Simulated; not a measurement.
# Sr₂NH: band edges and thermopower

Sr₂NH, trigonal, space group R3̄m (No. 166), a = 3.766 Å and c = 18.730 Å. Bands from the unnamed code (PBEsol, 18 × 18 × 18 k-points) were interpolated to a fine mesh. Transport follows from them with one relaxation time τ for all states and with bands that stay as they are when carriers are added.

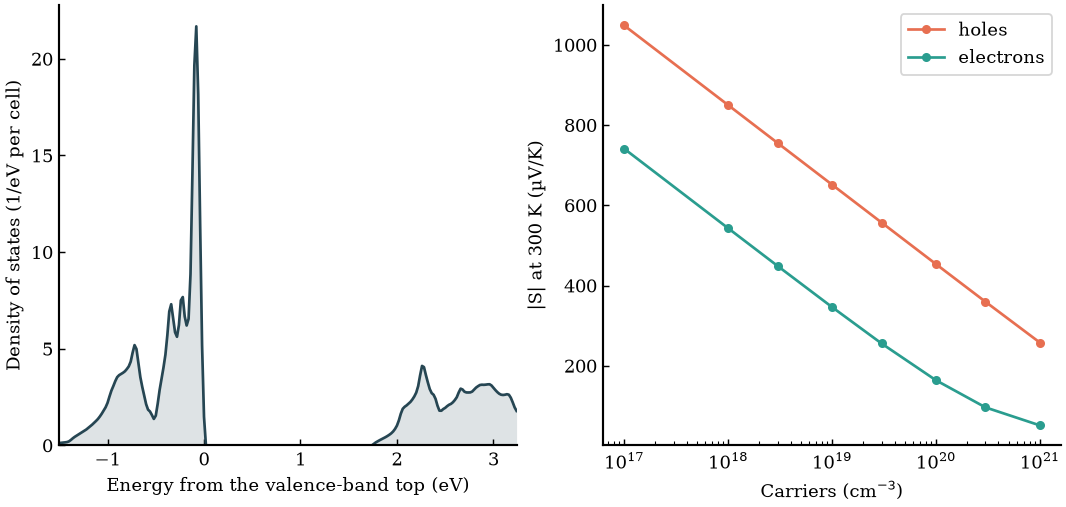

The computed gap is 1.75 eV; gaps from PBEsol are as a rule too small. Within 0.3 eV of the edges of the gap the cell has 3.0 states below and 0.18 above, both spins counted. Where an edge holds more states, the same number of carriers leaves the Fermi level further out of the band, so |S| is larger for holes: 454 against 164 µV/K for electrons at 10²⁰ cm⁻³. Whether Sr₂NH takes this structure at room conditions isn't tested here.

Wall times in the study that this comes from, which may hold more runs than are used here (unnamed code, PBEsol, Sr2HN, 4 atoms, cutoff 420 eV), all on 2 threads of Arm Neoverse V2, shared host:

| run | k-mesh | dense mesh | runs | wall time |
| --- | --- | --- | --- | --- |
| SCF | 6×6×6 | – | 1 | 1.2 s |
| cell relaxation | 9×9×9 | – | 2 | 6.4 to 27 s each |
| SCF, dense-mesh levels and bands, from a saved state | 9×9×9 | 18×18×18 | 1 | 18 s |
| SCF and states at listed k-points, from a saved state | 9×9×9 | – | 3 | 3.7 to 8.5 s each |
